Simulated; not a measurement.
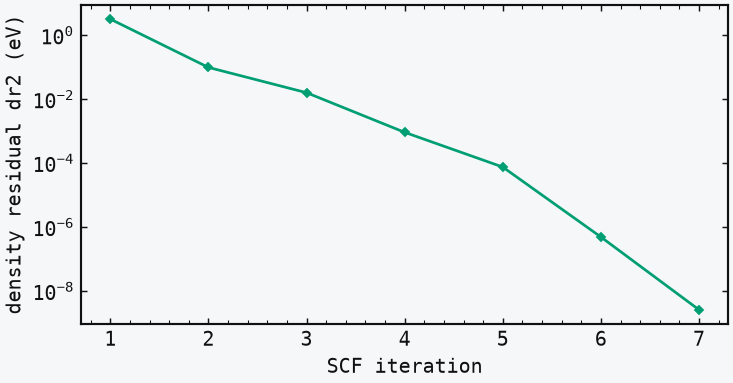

The plot shows the SCF iterations of a calculation: density residual dr2. The starting density is a sum of atomic densities corrected by a trained network.

CaF$_{2}$ (3 atoms in the cell), run with an electronic-structure code.

```
crystal:
  lattice:
    - [3.7470998579, 0.0, 0.0]
    - [0.0, 3.7470998579, 0.0]
    - [0.0, 0.0, 3.0648967463]
  atoms:
    - { symbol: Ca, position: [0.0, 0.0, 0.5] }
    - { symbol: F, position: [0.0, 0.5, 0.0] }
    - { symbol: F, position: [0.5, 0.0, 0.0] }
basis:
  ecutwfc: 420
kpoints:
  mp_grid: { grid: [6, 6, 8] }
hamiltonian:
  xc: pbe
scf:
  occupations: { method: gaussian, width: 5.0 }
  max_iter: 100
output:
  forces: true
  eigenvalues: true
  stress: true
```

Launched with:
```bash
dft run input.yaml --threads 1 --pin off --max-ram 2560MiB --backend cpu --events-out ev --progress --plain --runs-dir out
```

Q: Did the calculation converge?

A: It converged, after 7 iterations. The residual falls at every step.

Q: Is anything amiss with this input?

A: The input holds a fault (a smearing of electronvolts). The SCF closed all the same, which doesn't make the results meaningful for the real system.

The run behind this (3 atoms in its input) needed 7.6 s of wall time on one thread of AMD EPYC 7571, with a peak memory of 0.36 GiB. The host was shared, so the time is rough. The program was a development build.
